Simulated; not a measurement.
LiPb: single-point calculation

The run: single-point calculation of LiPb (Pm-3m, 2 atoms in the cell). Method and program: DFT PBE, scalar-relativistic, plane waves, PAW, no spin polarisation.

The structure derives from an entry of the Crystallography Open Database. It belongs to a series of runs on one base structure; here: volume 22.207 Å³/atom. Figures and captions count atoms from 1; the log counts them from 0 in places.

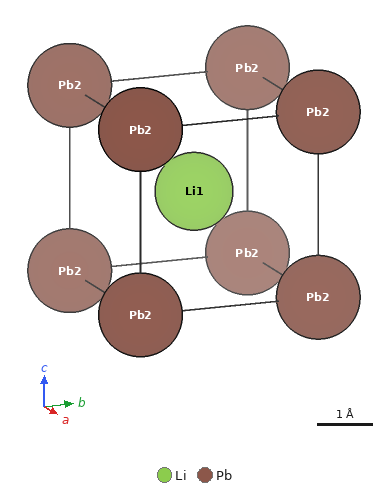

The structure (spheres-only view of the cell of the calculation, seen slightly off an axis; atoms are numbered from 1 in the order of the input).

The input
```yaml
crystal:
  lattice:
    - [3.5413630416, 0.0, 0.0]
    - [0.0, 3.5413630416, 0.0]
    - [0.0, 0.0, 3.5413630416]
  atoms:
    - { symbol: Li, position: [0.5, 0.5, 0.5] }
    - { symbol: Pb, position: [0.0, 0.0, 0.0] }
basis:
  ecutwfc: 420
  ecutrho_ratio: 4
kpoints:
  mp_grid: { grid: [10, 10, 10] }
hamiltonian:
  xc: pbe
scf:
  occupations: { method: gaussian, width: 0.05 }
output:
  forces: true
  stress: true
  eigenvalues: true
```

Launch command:
```bash
dft run input.yaml --threads 8 --pin off --max-ram 15360MiB --backend cpu --events-out ev --progress --plain --runs-dir out
```

Output
```
Engine: dft, aarch64-unknown-linux-gnu
Pseudopotentials: kind: paw
Pseudopotential: Li, paw, valence charge 3, recommended cutoff 420 eV (normal), Li.paw
Pseudopotential: Pb, paw, valence charge 14, recommended cutoff 420 eV (normal), Pb.paw
Functional definition: PBE
  parameter kappa = 0.804
  parameter beta = 0.06672455060314922
  exchange = pbe_x(kappa = kappa, mu = beta*pi^2/3)
  correlation = pbe_c(beta = beta)
Crystal: 2 atoms, lattice volume = 44.413 Å³
Basis set: ecut = 420 eV, 895 PW (Γ), exchange–correlation on 48×48×48 points (8 copies of the dense FFT grid, shifted against one another)
Bands: 13, of which v1, the nominal top of the filled ones, is band 9 counted from 1 (8 counted from 0)
Symmetry: 48 space group operations
Space group: Pm-3m (ITA 221), of the structure as read, at distance tolerance 3.5e-5 Å
k-points: 56 of 1000
Non-local potential: Li, projectors of the file, l = 0: 3, l = 1: 2, l = 2: 1
Non-local potential: Pb, projectors of the file, l = 0: 2, l = 1: 2, l = 2: 2, l = 3: 2
PAW form: soft (Blöchl's): semilocal exchange-correlation on the pseudo side does not see the compensation charge
PAW one-centre angular grid: Li, 110 points (default); XC on 64 Gauss nodes
PAW one-centre angular grid: Pb, 590 points (default); XC on 64 Gauss nodes
Initial density: superposition of atomic densities (neutral atoms: chi_scale 0, normalization atom), corrected by the library's trained network
Initial wavefunctions: pseudopotential atomic-orbital guess
Functional: x = pbe(κ = 0.804, μ = 0.2195149727645171), c = pbe(β = 0.06672455060314922)
SCF iter   1: F=—  HF=-12111.656998 eV  |F-HF|=—  |Δ(HF+E_count)|=         —  Δρ=4.65e-4  dr2=2.57e-5  ethr=1.77e-3  ⟨swp⟩=6.2  Hψ=4203  notcnv=0
preconditioner: auto → none  [metal: Δε(μ)=0.034 eV  Ē_g=17.767 eV  σ=0.050 eV  W_gap=0.35  n_scr=6 (ndim 8)  ℏωp=21.6 eV  f_vac=0.000  D(μ)=0.73/eV (n_scr^D=0)  sad-step TF]
SCF iter   2: F=—  HF=-12111.656395 eV  |F-HF|=—  |Δ(HF+E_count)|=   6.03e-4  Δρ=4.04e-4  dr2=9.40e-5  ethr=1.51e-7  ⟨swp⟩=3.6  Hψ=2025  notcnv=0
SCF iter   3: F=—  HF=-12111.656373 eV  |F-HF|=—  |Δ(HF+E_count)|=   2.14e-5  Δρ=1.46e-4  dr2=7.45e-6  ethr=1.51e-7  ⟨swp⟩=2.0  Hψ=1119  notcnv=0
SCF iter   4: F=—  HF=-12111.656380 eV  |F-HF|=—  |Δ(HF+E_count)|=   6.96e-6  Δρ=4.31e-5  dr2=3.04e-7  ethr=4.38e-8  ⟨swp⟩=2.8  Hψ=1176  notcnv=0
iter 5 did not close the SCF: its close was put off for the readings that it lacked (scf_convergence_deferred on its scf_iter line)
SCF iter   5: F=-12111.656381 eV  HF=-12111.656381 eV  |F-HF|=1.78e-8  |Δ(HF+E_count)|=   9.52e-7  Δρ=5.92e-6  dr2=5.92e-9  ethr=1.79e-9  ⟨swp⟩=2.9  Hψ=1169  notcnv=0
SCF iter   6: F=-12111.656381 eV  HF=-12111.656381 eV  |F-HF|=2.18e-11  |Δ(HF+E_count)|=   1.93e-8  Δρ=3.09e-7  dr2=2.39e-11  ethr=3.49e-11  ⟨swp⟩=3.7  Hψ=2969  notcnv=0
SCF 1 converged in 6 iterations: F = -12111.656381 eV  dr2 = 2.39e-11
  greatest PAW one-centre occupation: 1.000 electrons in one spin orbital (limit 2), on the Li atom at site 0 (counted from 0), in its partial waves of l = 0
SCF converged after 6 iterations
Free energy (F): -12111.656381 eV
Harris-Foulkes:  -12111.656381 eV  (|F-HF|=2.18e-11)
Internal energy: -12111.655472 eV  (E = F + TS)
E sigma→0 (E₀):  -12111.655927 eV
Entropy (-TS):   -0.000909 eV (-0.455 meV/atom)
Fermi energy:    8.168918 eV
--- Per-component energies (eV) ---
  E_band       = -143.216993
  E_kinetic    = 311.965729
  E_local      = -1246.838939  (includes V_loc(G=0)·N_el)
  E_nonlocal   = 316.214206
  E_hartree    = 485.876582
  E_xc         = -231.276259
  E_vxc        = -146.188565  (∫ρ·V_xc dr)
  E_paw        = -10428.119904  (= ΣΔE_a)
  E_vpaw       = -350.122522  (= ΣTr[D̂ρ^β])
  E_aug_tail   = 0.000064  (compensation charges beyond the density's cutoff)
  E_ewald      = -1319.476952
  E_smearing   = -0.000909  (= −TS)
  E_closure    = 0.000000  (closes the sum)
  Σ components = -12111.656381   (vs F -12111.656381, Δ=0.00e0)
--- Forces (eV/Å), atoms counted from 1 ---
  atom   1  Li     0.00000000    -0.00000000     0.00000000
  atom   2  Pb     0.00000000     0.00000000    -0.00000000
  max |Σ_I F_I| component: 5.01e-30 eV/Å
--- Stress (GPa, compression-positive) ---
        0.739892      -0.000000       0.000000
        0.000000       0.739892       0.000000
        0.000000       0.000000       0.739892
  P = ⅓ Tr σ = 0.7399 GPa (7.399 kbar)
--- Band table (eV; the first three rows and the last of 56) ---
  k-point 0: bands = ["-38.4874", "-8.6766", "-8.6766", "-8.4348", "-8.4348", "-8.4348", "-2.2597", "10.4864", "10.4864", "10.4864", "13.6109", "14.6481", "14.6481"]
  k-point 1: bands = ["-38.4873", "-8.6752", "-8.6558", "-8.4421", "-8.4421", "-8.4341", "-2.1608", "9.4035", "10.6233", "10.6233", "13.8226", "14.7335", "15.7223"]
  k-point 2: bands = ["-38.4870", "-8.6716", "-8.6018", "-8.4613", "-8.4613", "-8.4324", "-1.8724", "7.6140", "11.0233", "11.0233", "13.9279", "14.9898", "17.9282"]
  k-point 55: bands = ["-38.4841", "-8.6015", "-8.6015", "-8.6015", "-8.3082", "-8.3082", "2.4847", "7.6367", "7.6367", "7.6367", "10.7101", "10.7101", "10.7101"]
```

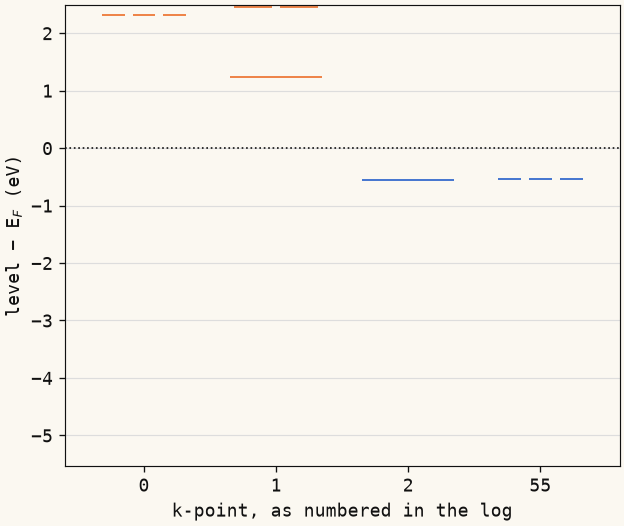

Kohn–Sham levels near the Fermi level (dotted) at the few k-points that the log prints; levels within 0.02 eV of each other stand side by side. The system is metallic on the full mesh.

Summary

```csv
quantity,value
outcome,converged
space group (tolerance 0.01 Å),Pm-3m (221)
electrons treated,17
free energy,−12111.6564 eV
Fermi energy,8.169 eV
gap on the k-point mesh,none (metallic)
pressure,0.74 GPa
largest force (length of the vector),under 0.001 eV/Å
hardware,"8 threads of Arm Neoverse N1, 60 GiB of memory available, shared host"
wall time,0.73 s (CPU time 3.3 s)
peak memory,0.35 GiB
```

Notes

Spin–orbit coupling is left out, which matters for Pb.
